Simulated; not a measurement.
**BH4 (doublet): inputs that go wrong**

2 inputs are run for BH4 (doublet) as typed; the log has to tell whether the result can be used and what must change.

Method: the settings change from run to run; program: unnamed code, Gaussian basis.

## 1. The system

The geometry is a PBE0/def2-TZVP stationary point (not a proven minimum).

5 atoms, charge 0, spin multiplicity 2.

Atoms are counted from 1 here; the program's logs count them from 0.

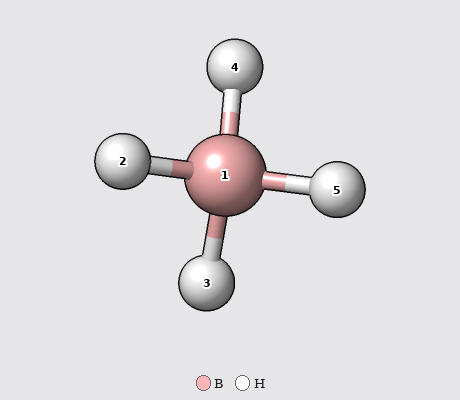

The structure; boron pink, hydrogen white; atoms are numbered from 1 in the order of the file.

## 2. Attempt 1

The input, in.yaml:

```yaml
crystal:
  periodic: [false, false, false]
  atoms:
    - {symbol: B, position_ang: [0.000000, 0.000000, 0.000000]}
    - {symbol: H, position_ang: [0.414685, 0.812495, 0.810653]}
    - {symbol: H, position_ang: [-0.424327, -0.807694, 0.810461]}
    - {symbol: H, position_ang: [-0.412812, 0.808646, -0.815443]}
    - {symbol: H, position_ang: [0.422454, -0.813448, -0.805671]}
basis:
  gaussian: {orbitals: "6-31G*"}
magnetization: {spin_polarized: false, initial_magnetization: 1}
correlation: {method: ccsd_t, frozen_orbitals: {B: 9}}
```

Run with:

```bash
dft run in.yaml --threads 1 --pin off --events-out ev --progress --plain --max-ram 2393MiB
```

The log of the run:

```text
Functional definition: HF
  name "HF"
  cite "Fock, Z. Phys. 61, 126 (1930) doi:10.1007/BF01340294"
  parent pbe
  exchange = exact_x
  correlation = 0
Error: "frozen_orbitals" has no count for H
```

Wall time 0.03 s (1 thread of AMD EPYC 9R45, shared host).

Diagnosis: The run was refused. The frozen-orbital counts are incomplete or too large. Fix: leave frozen_orbitals out, or give each element a count that its core has.

## 3. Attempt 2

The input, in.yaml:

```yaml
crystal:
  periodic: [false, false, false]
  atoms:
    - {symbol: B, position_ang: [0.000000, 0.000000, 0.000000]}
    - {symbol: H, position_ang: [0.414685, 0.812495, 0.810653]}
    - {symbol: H, position_ang: [-0.424327, -0.807694, 0.810461]}
    - {symbol: H, position_ang: [-0.412812, 0.808646, -0.815443]}
    - {symbol: H, position_ang: [0.422454, -0.813448, -0.805671]}
basis:
  gaussian: {orbitals: def2-mTZVP, point_charges: [{charge: 0.50, position_ang: [4.164, 0.135, -0.727]}]}
magnetization: {spin_polarized: false, initial_magnetization: 1}
correlation: {active_space: {window: {electrons: 2, orbitals: 1}}}
```

The command is unchanged.

The log of the run:

```text
Functional definition: HF
  name "HF"
  cite "Fock, Z. Phys. 61, 126 (1930) doi:10.1007/BF01340294"
  parent pbe
  exchange = exact_x
  correlation = 0
321 factors; integrals over basis functions are off by at most 9.0e-4 eV
mean field evaluation 1: about -730.6374 eV, gradient 1.1e1 eV
mean field evaluation 2: about -730.6392 eV, gradient 1.1e1 eV
mean field evaluation 4: about -731.1069 eV, gradient 5.5e-1 eV
mean field evaluation 8: about -731.1083 eV, gradient 5.8e-7 eV
mean field -731.10833106 eV, -26.8677356035 hartree, gradient 7.0e-6 eV, S^2 0.750000; 0 other end points of the search recorded, 0 dependent functions left out
reference -731.10833106 eV, -26.8677356035 hartree; 5, 4 occupied and 26, 27 virtual orbitals, 321 factors
Error: 2 electrons in 1 orbitals form no window around the highest filled level of the reference
```

Run time: 0.09 s. Hardware: 1 thread of AMD EPYC 9R45, shared host.

What is wrong: The run stopped with an error. The active window can't be built from these electrons and orbitals. To mend it, choose counts that fit the spin, the electrons and the basis.

## 4. Summary

```tsv
attempt	level	ended	cause	time
1	CCSD(T) on ROHF/6-31G*	refused	the frozen-orbital counts are incomplete or too large	0.03 s
2	CASSCF(2,1)/def2-mTZVP	stopped by an error	the active window can't be built from these electrons and orbitals	0.09 s
```

1 refused, 1 stopped by an error.
